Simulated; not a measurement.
**B_C in C (Fd-3m): charge-transition levels and formation energies**

Wanted: the transition levels of a substitutional impurity in C (Fd-3m), from a cell of 128 host atoms with 1 C taken out and 1 B put in.

Calculated with an electronic-structure code; place-levels on PBEsol runs: charge-transition levels and formation energies with image-charge correction and potential alignment at the atomic sites; PAW set soft_1.

**What experiment says.**

For C, diamond (bulk crystal), “Fermi level pinning by defects can explain the large reported carbon 1s binding energy variations in diamond” (2019, arxiv:1902.02958) quotes earlier work: band gap (band gap, experimental literature value) 5.5 eV [literature value quoted in passing in the introduction; temperature not stated].

## (1) Set-up

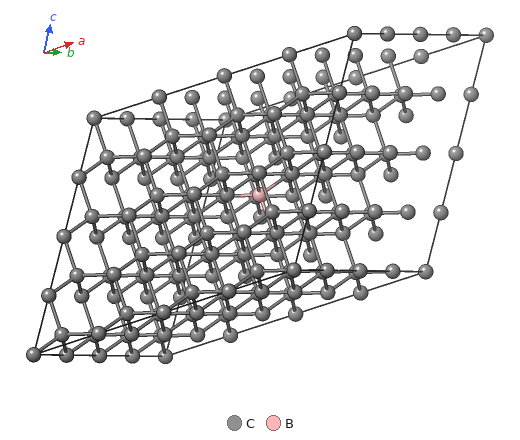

The cell as given, slightly off an axis (carbon grey, boron pink). Bonds to atoms that aren't drawn are left out. Some periodic images of atoms are drawn too.

The cell holds 128 atoms: 127 C and 1 B. Cell: a = 10.052 Å, b = 10.052 Å, c = 10.052 Å, α = 60.0°, β = 60.0°, γ = 60.0°. It derives from C (space group Fd-3m). Nearest the centre at fractional (0.500, 0.500, 0.500): B85 at 0.00 Å, C86 at 1.54 Å, C54 at 1.54 Å, C78 at 1.54 Å, C84 at 1.54 Å, C53 at 2.51 Å, C55 at 2.51 Å, C83 at 2.51 Å.

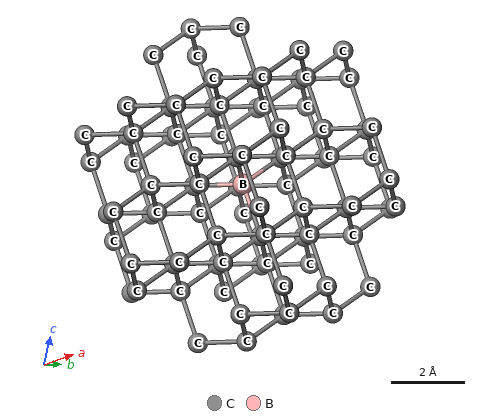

The atoms within 5 Å of the centre.

The host's dielectric constants go in as inputs: 5.87 for the electrons alone, 5.87 with the ions, from a response run on this crystal (DFPT, PBEsol) at that run's own cell.

The cell's shortest repeat is 10.1 Å.

## (2) What was run first

Levels follow from differences of total energies between charge states, each relaxed by itself.

Random displacements of about 0.05 Å break the site symmetry at the start, so that the relaxation can reach a distorted minimum if there is one. Forces are taken at one point at (¼, ¼, ¼). The cell holds 1 electron more than the neutral one, with a uniform background that keeps it neutral on the whole.

The sampling was tested on the host first: at the k-points planned (1x1x1 shifted 0.25 0.25 0.25) its energy lies 0.034 eV an atom from the dense-mesh value, so the final energies take a denser sampling.

One state's input; the others differ in charge, spin, start and seed, and in occupations where the table says so.

Input file qm1.relax/input.yaml:

```yaml
crystal:
  lattice:
    - [0.0, 1.77688093, 1.77688093]
    - [1.77688093, 0.0, 1.77688093]
    - [1.77688093, 1.77688093, 0.0]
  atoms:
    - { symbol: C, position: [0.0, 0.0, 0.0] }
    - { symbol: C, position: [0.25, 0.25, 0.25] }
  supercell: [4, 4, 4]
  defects: [{ substitution: { at: 84, symbol: B } }]
total_charge: -1
basis:
  ecutwfc: 420
  xc_grid: 2
hamiltonian:
  xc: pbesol
  pseudopotentials: { kind: paw, paw: { folder: soft_1 }, xc_functional: pbe }
kpoints:
  mp_grid: { grid: [1, 1, 1], shift: [0.25, 0.25, 0.25] }
scf:
  occupations: { method: fixed }
  max_iter: 60
output:
  forces: true
  charged_corrections: { epsilon: 5.87, static_epsilon: 5.87 }
relax:
  f_tol: 0.02
  max_steps: 80
  random_displacement: { amplitude: 0.05, seed: 2410 }
checkpoint:
  write: "../qm1.relax.run"
  compress: false
  write_wavefunctions: true
  write_every: 100000
```

Launch:

```sh
> dft run input.yaml --threads 4 --pin off --max-ram 7536MiB --backend cpu --events-out ev --progress --plain --runs-dir out
```

The relaxed structure is kept and the sampling changed to a 2×2×2 shifted mesh.

The run of this state that the levels use, under PBEsol:

Input file qm1.point/input.yaml:

```yaml
crystal:
  checkpoint: "../qm1.relax.run"
  host: checkpoint
total_charge: -1
basis:
  ecutwfc: 420
  xc_grid: 2
hamiltonian:
  xc: pbesol
  pseudopotentials: { kind: paw, paw: { folder: soft_1 }, xc_functional: pbe }
kpoints:
  mp_grid: { grid: [2, 2, 2], shift: [0.5, 0.5, 0.5] }
scf:
  occupations: { method: fermi_dirac, width: 0.01 }
  max_iter: 60
output:
  forces: true
  eigenvalues: true
  charged_corrections:
    epsilon: 5.87
    static_epsilon: 5.87
    defect_position: [0.5, 0.5, 0.5]
  eigenstates: { localisation: true }
  populations: true
  band_densities: [{ bands: [v1, v1] }, { bands: [c1, c1] }]
  write_density: true
  write_potential: true
  volumetric_format: npy
checkpoint:
  read: "../qm1.relax.run"
  write: "../qm1.point.run"
  compress: false
  write_wavefunctions: false
  write_every: 100000
```

Relaxations under PBEsol at one point at (¼, ¼, ¼); times on 4 threads of Arm Neoverse V1, shared host:

```csv
charge,moment (μB),occupations,outcome,steps,largest displacement against the far atoms (Å),time
−1,0,fixed,converged,5,0.04,75 s
0,1,fixed,converged,11,0.05,4.9 min
+1,0,fixed,converged,16,0.06,3.3 min
+1,2,fixed,converged,6,0.05,2.7 min
```

Single points under PBEsol at a 2×2×2 shifted mesh; times on 4 threads of Arm Neoverse V1, shared host:

```csv
charge,moment (μB),occupations,outcome,time
−1,0,fermi-dirac,converged,2.1 min
0,1,fermi-dirac,converged,4.1 min
+1,0,fermi-dirac,converged,2.2 min
+1,2,fermi-dirac,converged,4.6 min
```

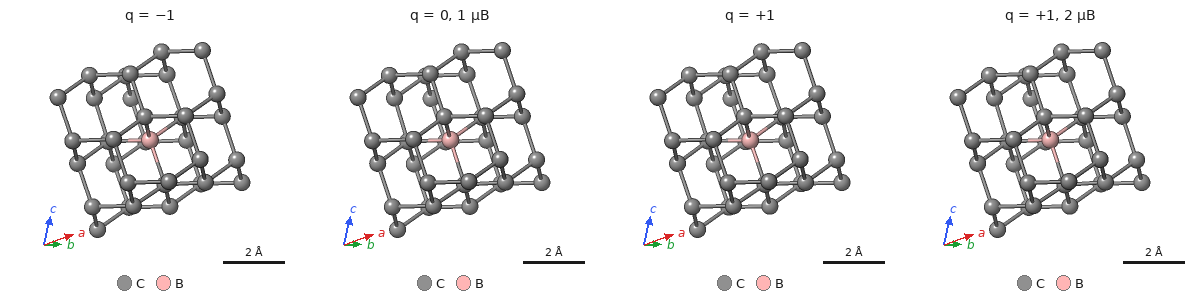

The structures near the centre after relaxation with PBEsol, by charge.

Distances (Å) from B85 to the nearest atoms after relaxation with PBEsol:

```csv
charge,moment (μB),1.,2.,3.,4.,5.,6.
−1,0,C 1.58,C 1.58,C 1.58,C 1.58,C 2.52,C 2.52
0,1,C 1.57,C 1.57,C 1.57,C 1.61,C 2.51,C 2.51
+1,0,C 1.56,C 1.57,C 1.57,C 1.64,C 2.50,C 2.50
+1,2,C 1.56,C 1.59,C 1.59,C 1.59,C 2.51,C 2.51
```

## (3) place-levels, PBEsol

A charged cell interacts with its images and the background, and its potential has another zero than the host's. place-levels removes the first by a point-charge model, screened by the static dielectric constant since the ions have relaxed around the charge, and the second by comparing potentials at atoms far from the defect.

The host is a run of the defect-free crystal in the same cutoffs, grids and k-points, so that basis and sampling errors cancel in part in the differences. The host is run in a cell of 2 atoms on a matching mesh. Its band edges are searched through the zone by a band path, so the gap is smaller than, or equal to, that on the mesh. Chemical potentials are energies per atom of C (diamond) and B (alpha-rhombohedral (B12)), run with the same functional and cutoff. Carbon is taken as diamond, which semilocal functionals can put about 0.1 eV an atom over graphite.

Input file levels.point.yaml:

```yaml
host:
  run: host.point.run
states: [qm1.point.run, q0_M1.point.run, qp1.point.run, qp1_M2.point.run]
geometry_from:
  qm1.point.run: qm1.relax.run
  q0_M1.point.run: q0_M1.relax.run
  qp1.point.run: qp1.relax.run
  qp1_M2.point.run: qp1_M2.relax.run
  host.point.run: host.relax.run
chemical_potentials:
  C:
    energy: -246.668769
    dataset: "<sha256 of the dataset>"
  B:
    energy: -152.669504
    dataset: <sha256 of the dataset>
epsilon: 5.87
static_epsilon: 5.87
vertical:
  - { from: qm1.point.run, to: qm1.point_neutral.run }
  - { from: qp1.point.run, to: qp1.point_neutral.run }
  - { from: qp1_M2.point.run, to: qp1_M2.point_neutral.run }
```

Launch:

```sh
> dft place-levels levels.point.yaml -- --threads 4 --pin off --max-ram 7536MiB
```

Numbers of over 12 decimals in the logs are rounded to 6 here.

Output:

```text
[... repeated set-up lines and file paths are left out, and long positions are rounded to six places ...]
(+1/0) 0.029 eV beneath the valence edge (-0.429 eV without the band-filling correction), in the valence band
(0/-1) 0.178 eV above the valence edge, 3.842 eV under the conduction edge
formation energy of charge +1: +1.406 eV with the Fermi level at the valence edge
formation energy of charge 0: +1.377 eV with the Fermi level at the valence edge
formation energy of charge -1: +1.555 eV with the Fermi level at the valence edge
vertical -1 to 0: no energy, since no alignment is typed
  the change from vertical[0].from (qm1.point.run) to vertical[0].to (qm1.point_neutral.run): by its potential at epsilon 5.87 it stands at 0.530 0.530 0.530, with an rms radius of about 4.1 Å (2.4 2.4 2.4 Å across the planes of the cell's vectors); [...]
vertical +1 to 0: no energy, since no alignment is typed
  the change from vertical[1].from (qp1.point.run) to vertical[1].to (qp1.point_neutral.run): by its potential at epsilon 5.87 it stands at 0.541 0.495 0.540, with an rms radius of about 4.6 Å (2.5 3.0 2.5 Å across the planes of the cell's vectors); [...]
vertical +1 to 0: no energy, since no alignment is typed
  the change from vertical[2].from (qp1_M2.point.run) to vertical[2].to (qp1_M2.point_neutral.run): by its potential at epsilon 5.87 it stands at 0.543 0.542 0.542, with an rms radius of about 4.3 Å (2.5 2.5 2.5 Å across the planes of the cell's vectors); [...]
  edges by pbesol, gap 4.020 eV; the host is sampled to repeats of 20.10 Å
  the defect's cells are sampled to repeats of 20.10 Å, like sampling
  charge +1: -31491.3305 eV with its correction of +0.147 eV, at epsilon 5.87, aligned at sites: -0.2484 eV, mean over 41 atomic sites at or beyond 5.03 Å from the defect at [0.5000, 0.5000, 0.5000], with -0.000000 for the charge's moments and without [...]
  charge 0: +0.000 eV for its dipole among its images, +0.000 omitted
  charge -1: -31464.5136 eV with its correction of +0.393 eV, at epsilon 5.87, aligned at sites: +0.0024 eV, mean over 41 atomic sites at or beyond 5.03 Å from the defect at [0.5000, 0.5000, 0.5000], with +0.000000 for the charge's moments and without [...]
  charge +1: states[3] (qp1_M2.point.run) stands 0.162 eV higher, with a moment of 2.00 μB against 0.00
  of states[2] (qp1.point.run): it parts from the run at its places by a charge that spreads by about 3 Å along one vector (1.4 Å or more is wide), by its potential at epsilon 5.87, taken for that of held ions (one typed too small widens it), where the cell [...]
  of states[1] (q0_M1.point.run): its moments are held at its close (magnetization.spin_locking), by a field of 0.134 eV a Bohr magneton, and its energy and levels are of the state that this holds: a run that lets them go can end lower
  of states[0] (qm1.point.run): it parts from the run at its places by a charge that spreads by about 2.4 Å along one vector (1.4 Å or more is wide), by its potential at epsilon 5.87, taken for that of held ions (one typed too small widens it), where the cell [...]
  of states[3] (qp1_M2.point.run): how wide its charge is, is not read beside other atoms or cores, and a band state would take no correction. [...]
  of vertical[0].from (qm1.point.run): it parts from the run at its places by a charge that spreads by about 2.4 Å along one vector (1.4 Å or more is wide), by its potential at epsilon 5.87, taken for that of held ions (one typed too small widens it), where [...]
  vertical[0].to (qm1.point_neutral.run): levels filled in part (TS 0.009 eV): its energy is of no whole electron's
  of vertical[0].to (qm1.point_neutral.run): its moments are held at its close (magnetization.spin_locking), by a field of 0.129 eV a Bohr magneton, and its energy and levels are of the state that this holds: a run that lets them go can end lower
  of vertical[1].from (qp1.point.run): it parts from the run at its places by a charge that spreads by about 3 Å along one vector (1.4 Å or more is wide), by its potential at epsilon 5.87, taken for that of held ions (one typed too small widens it), where the [...]
  of vertical[1].to (qp1.point_neutral.run): its moments are held at its close (magnetization.spin_locking), by a field of 0.148 eV a Bohr magneton, and its energy and levels are of the state that this holds: a run that lets them go can end lower
  of vertical[2].from (qp1_M2.point.run): its moments are held at its close (magnetization.spin_locking), by a field of 0.206 eV a Bohr magneton, and its energy and levels are of the state that this holds: a run that lets them go can end lower; [...]
  vertical[2].to (qp1_M2.point_neutral.run): levels filled in part (TS 0.005 eV): its energy is of no whole electron's
  of vertical[2].to (qp1_M2.point_neutral.run): its moments are held at its close (magnetization.spin_locking), by a field of 0.125 eV a Bohr magneton, and its energy and levels are of the state that this holds: a run that lets them go can end lower
```

The job ended after 0.67 s (4 threads of Arm Neoverse V1, shared host).

Levels between the charges placed, in eV above the valence top:

```csv
,gap (eV),(+1/0),(0/−1)
PBEsol,4.02,-0.03,0.18
```

Corrections by state:

```csv
charge,moment (μB),image terms and alignment (eV),band filling (eV),ε used,"over the lowest of its charge, as the program ranks them, band filling apart (eV)"
+1,0.0,0.147,-0.400,5.87,0.000
0,1.0,0.000,-,-,0.000
−1,0.0,0.393,-,5.87,0.000
+1,2.0,0.143,-,5.87,0.162
```

The charged structures listed were also run neutral, and place-levels reads from each pair, by the potential or the spins, how wide the charge is by which they differ; that can be the carrier of either run.

```csv
charge,rms radius (Å),spread where it is widest against the cell (Å),wide from (Å),reading
+1,4.6,2.98,1.42,wide
−1,4.1,2.36,1.42,wide
```

The neutral runs of these pairs need not share the spin of the lowest neutral state, and very wide values only mean spread over the cell.

From the program's caveats on the states, each cut to its opening words:

- charge +1: it parts from the run at its places by a charge that spreads by about 3 Å along one vector (1.4 Å or more is wide), by its potential at epsilon 5.87, taken for [...]
- charge +1: a band-filling correction moves a carrier to the host's band edge, which changes its energy by -0.400 eV
- charge +1: its alignment with the host at atomic sites is doubtful: the mean over the far sites moves by +0.0626 eV from their farther parts to their nearer, more than [...]
- charge 0 (1 μB): its moments are held at its close (magnetization.spin_locking), by a field of 0.134 eV a Bohr magneton, and its energy and levels are of the state that this [...]
- charge −1: it parts from the run at its places by a charge that spreads by about 2.4 Å along one vector (1.4 Å or more is wide), by its potential at epsilon 5.87, taken [...]
- charge +1 (2 μB): how wide its charge is, is not read beside other atoms or cores, and a band state would take no correction
- charge +1 (2 μB): its alignment with the host at atomic sites is doubtful: the mean over the far sites moves by +0.0665 eV from their farther parts to their nearer, more than [...]
- charge +1 (2 μB): its moments are held at its close (magnetization.spin_locking), by a field of 0.206 eV a Bohr magneton, and its energy and levels are of the state that this [...]

Chemical potentials of the elements' reference phases, run alike. Formation energy by charge state (elemental references; gap 4.02 eV):

```csv
charge,at valence top (eV),at conduction bottom (eV),correction included (eV)
+1,1.41,5.43,-0.25
0,1.38,1.38,0.00
−1,1.56,-2.46,0.39
```

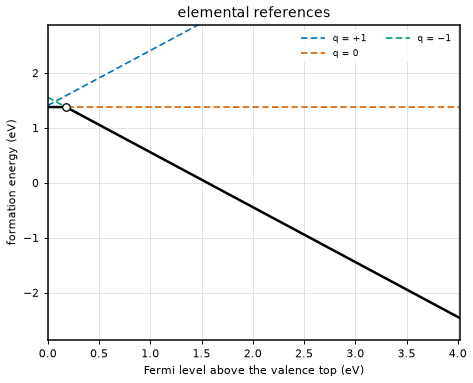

Formation energy against Fermi level; the thick line follows the lowest charge state and circles mark the transition levels.

## (4) Effect of the sampling

The relaxations' own energies give the levels at their sampling, for comparison.

Input file levels.relax_mesh.yaml:

```yaml
host:
  run: host.relax.run
states: [qm1.relax.run, q0_M1.relax.run, qp1.relax.run, qp1_M2.relax.run]
chemical_potentials:
  C:
    energy: -246.668769
    dataset: "<sha256 of the dataset>"
  B:
    energy: -152.669504
    dataset: <sha256 of the dataset>
```

Launch:

```sh
> dft place-levels levels.relax_mesh.yaml -- --threads 4 --pin off --max-ram 7536MiB
```

Output:

```text
[...]
(0/-1) 0.367 eV above the valence edge, 3.643 eV under the conduction edge
formation energy of charge +1: +1.245 eV with the Fermi level at the valence edge
formation energy of charge 0: +1.185 eV with the Fermi level at the valence edge
formation energy of charge -1: +1.552 eV with the Fermi level at the valence edge
  edges by pbesol, gap 4.011 eV; the host is sampled to repeats of 10.05 Å
[... the lines on each state left out ...]
```

Wall time 0.2 s (4 threads).

Levels between neighbouring charges, in eV above the valence top:

```csv
,gap (eV),(+1/0),(0/−1)
"one point at (¼, ¼, ¼)",4.01,-0.06,0.37
a 2×2×2 shifted mesh,4.02,-0.03,0.18
```

Going from one point at (¼, ¼, ¼) to a 2×2×2 shifted mesh moves the levels that carry no band-filling term by up to 0.19 eV and formation energies against the elements by up to 0.19 eV; band-filling terms, which differ between samplings, are in these energies.

## (5) What came out

| Property | Result |
| --- | --- |
| gap of the host | 4.02 eV (PBEsol) |
| level (plus 1/0) | 0.03 eV below the valence top (-0.43 eV above the valence top without the band-filling term) |
| level (0/minus 1) | 0.18 eV above the valence top |
| lowest of the charges placed, just above the valence top (0.02 eV) | 0 |
| lowest of the charges placed, just below the conduction bottom (0.02 eV) | −1 |
| lowest formation energy at mid-gap of the charges run, elemental references | -0.45 eV |

In words: Of the charges placed (−1, 0 and +1), the lowest changes at 0.18 eV (0/−1) above the valence top, in a gap of 4.02 eV. (0/−1) lies nearer to a band edge than the share of the finite-size correction in it (0.39 eV), and that correction holds for a localised charge alone. Charges below −1 were not placed, so these runs say nothing of levels that involve them. States placed: +1 at 0 μB and 2 μB; 0 at 1 μB; −1 at 0 μB. Other spin states or structures, where not listed, weren't placed. The program finds carriers beyond a band edge of the host and adds a band-filling term at charge +1 (-0.40 eV); steps to such a charge show no bound level, and a defect level inside a band would be read the same way. B is taken at its element; compounds, which aren't counted here, bound the chemical potentials and would shift these formation energies. Going from one point at (¼, ¼, ¼) to a 2×2×2 shifted mesh moves the levels that carry no band-filling term by up to 0.19 eV and formation energies against the elements by up to 0.19 eV; band-filling terms, which differ between samplings, are in these energies. The program doubts the alignment of potentials for at least one state, a sign that the cell is small. Keep in mind: PBEsol makes the gap too small and tends to spread out bound carriers; force components of up to 0.51 eV/Å remain in a run at the final settings.

Comparison with the measured values:

| quantity | measured | PBEsol |
| --- | --- | --- |
| band gap (least gap of the host) (eV) | 5.5 | 4.02 (-1.48 eV) |

Measured values from arxiv:1902.02958 (2019).

Verdict: The band gap is off by -1.48 eV: a clear miss. Local and semilocal functionals usually give gaps below the measured ones. Zero-point and thermal motion shift the measured gap.

[Logs are printed without paths, hosts, clocks, repeated set-up lines and the standing remarks that a program may print on its own settings, such as how far it seeks lower states.]

[Hosts, paths, dates, database ids (printed as entryN), source tags and the programs' standing remarks are cut or masked in the printed files.]

[Where a table of states has a column of steps, it counts the stored structures, which are thinned; the runs took as many ionic steps or more.]

[A defect's name tells the site on which it was built; relaxed atoms can leave that site.]

[For some hosts the program warned that the k-mesh of the response run may be too coarse for force constants and the static dielectric constant; such warnings are not shown here.]
